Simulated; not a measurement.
# Infrared lines of BN

BN, trigonal, space group R3m (No. 160); a = 2.489 Å and c = 9.672 Å. Zone-centre modes computed with LDA by linear response, at the computed lattice constants. Each line is drawn with a width of 6 cm⁻¹, chosen for the plot; the lines are those of transverse modes, and the longitudinal ones of polar modes lie higher.

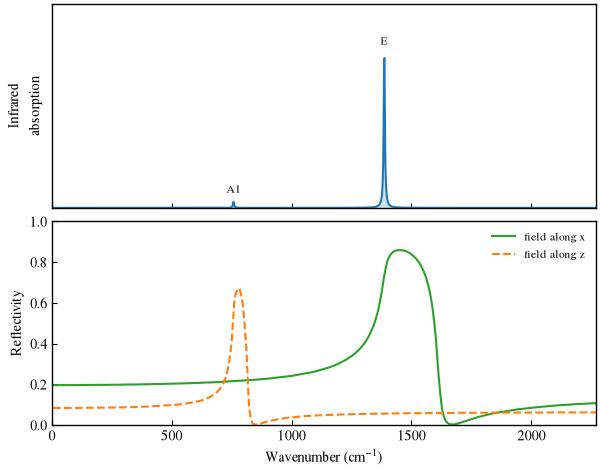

## Exercises

1. At which wavenumber is the strongest infrared line?
2. How many lines does the infrared spectrum show, counting those above 3 % of the strongest?

## Answers

1. 1386.8 cm⁻¹.
2. Two, although there are 3 optical modes at the zone centre.

```
frequency (cm⁻¹)  modes  symmetry  infrared (strongest = 100)
           758.0      1        A1                         4.0
          1386.8      2         E                         100
```

With the field along x more than 80 % of the light is reflected from about 1400 to 1530 cm⁻¹: the reststrahlen band. The reflectivity treats each mode as an oscillator whose damping is assumed to be 2 % of its frequency.

Run time: 19 s on 2 threads of Arm Neoverse V2, shared host (DFPT phonons, LDA, BN, 2 atoms, k-mesh 12×12×12, cutoff 420 eV).
